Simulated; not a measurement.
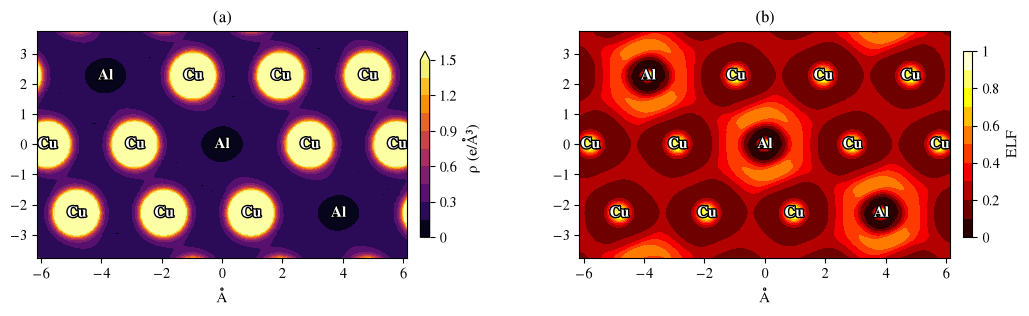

The picture shows: AlCu3. (a) valence electron density; (b) ELF on the (110) plane of the conventional cell.

Space group R-3m; a point of a scan over the structure, not its minimum; a structure from a database of computed crystals, not necessarily the ambient phase; computed pressure about −10 GPa in this cell; computed without spin polarisation; PAW files of the earlier set (soft_1).

Level of theory: DFT LDA, scalar-relativistic, plane waves, PAW.

Input file:

```
crystal:
  lattice:
    - [0.3705779688, 3.1554825438, 3.1554825438]
    - [3.1554825438, 0.3705779688, 3.1554825438]
    - [3.1554825438, 3.1554825438, 0.3705779688]
  atoms:
    - { symbol: Al, position: [0.0, 0.0, 0.0] }
    - { symbol: Cu, position: [0.5, 0.5, 0.5] }
    - { symbol: Cu, position: [0.25, 0.25, 0.25] }
    - { symbol: Cu, position: [0.75, 0.75, 0.75] }
basis:
  ecutwfc: 520.0
kpoints:
  mp_grid: { grid: [14, 14, 14] }
hamiltonian:
  xc: lda
  pseudopotentials: { kind: paw, paw: { folder: soft_1 } }
scf:
  occupations: { method: gaussian, width: 0.15 }
output:
  forces: true
  stress: true
  eigenvalues: true
  write_density: true
  write_potential: true
  elf: true
  volumetric_format: npy
```

Command:

```sh
dft run input.yaml --threads 2 --pin off --max-ram 4096MiB --backend cpu --events-out ev --progress --plain --runs-dir out
```

Below, planes, directions and counts refer to the conventional cell (a = 3.94 Å, b = 3.94 Å, c = 11.57 Å, α = 90.00°, β = 90.00°, γ = 120.00°).

> What do the fields say about this system?

- The plane passes through Al and Cu nuclei.
- Al–Cu (2.47 Å): the density is about 0.3 e/Å³ at the midpoint; the ELF is about 0.45 at the midpoint.
- Cu–Cu (2.47 Å): ρ is about 0.31 e/Å³ halfway; the ELF is about 0.25 at the midpoint; no localised pair shows between them.
- Between the atoms the lowest density in this plane is 0.13 e/Å³.
- The features right at Cu lie inside the PAW spheres, where the map follows smoothed inner orbitals and isn't to be read closely.

Run time: the LDA single point behind this (4 atoms in its input) took 67 s (wall time) on 2 threads of Arm Neoverse N1, with a peak memory of 0.69 GiB. The host was shared with other jobs. The program was a development build.
